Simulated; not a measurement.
# GaS: filled and empty states in two spectra

GaS in the hexagonal space group P6₃/mmc, a = 3.585 Å and c = 15.500 Å. A PBEsol calculation by the program (a plane-wave cutoff of 420 eV and 12 × 12 × 2 k-points); the density of states was taken on 12 × 12 × 4 k-points. Each shell's density of states is weighted with its atomic cross section and broadened (Gaussian of 0.3 eV, Lorentzian of 0.05 eV growing by 0.08 eV per eV of depth). The inverse spectrum is the broadened density of empty states without matrix elements.

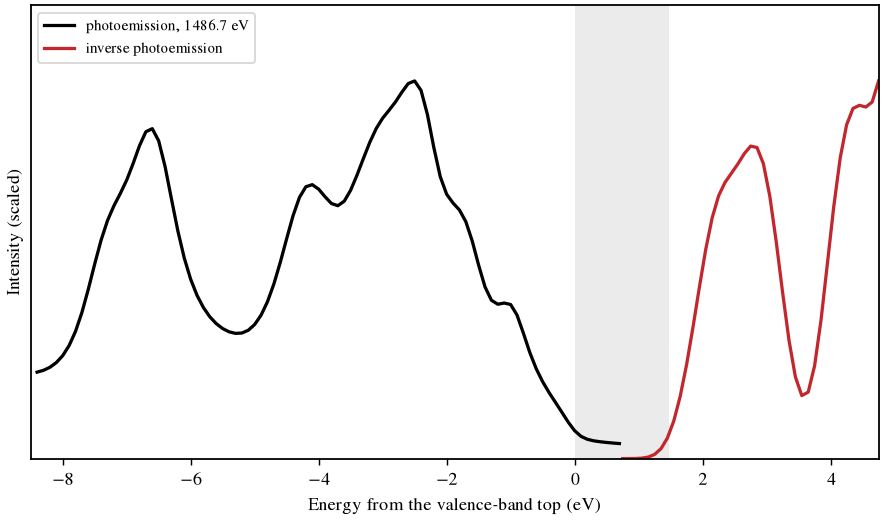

The levels leave a gap of 1.5 eV (shaded). Read at a tenth of each curve's maximum in the plot, the two spectra stand 1.7 eV apart: the photoemission edge lies 0.1 eV below the highest filled state and the inverse spectrum sets in 0.1 eV above the lowest empty state, since few states lie there. By the density of states the highest filled states are mostly S 3p (68 %) with Ga 4p (21 %); the lowest empty ones are a mix of Ga 4p (31 %), S 3p (30 %) and Ga 4s (25 %).

PBEsol as a rule gives too small a gap.

Run time: 6.1 s on 4 threads of Intel Xeon 6975P-C (Granite Rapids), shared host (SCF, fields at the nuclei and DOS, PBEsol, GaS, 8 atoms, k-mesh 12×12×2, cutoff 420 eV, dense mesh 12×12×4).
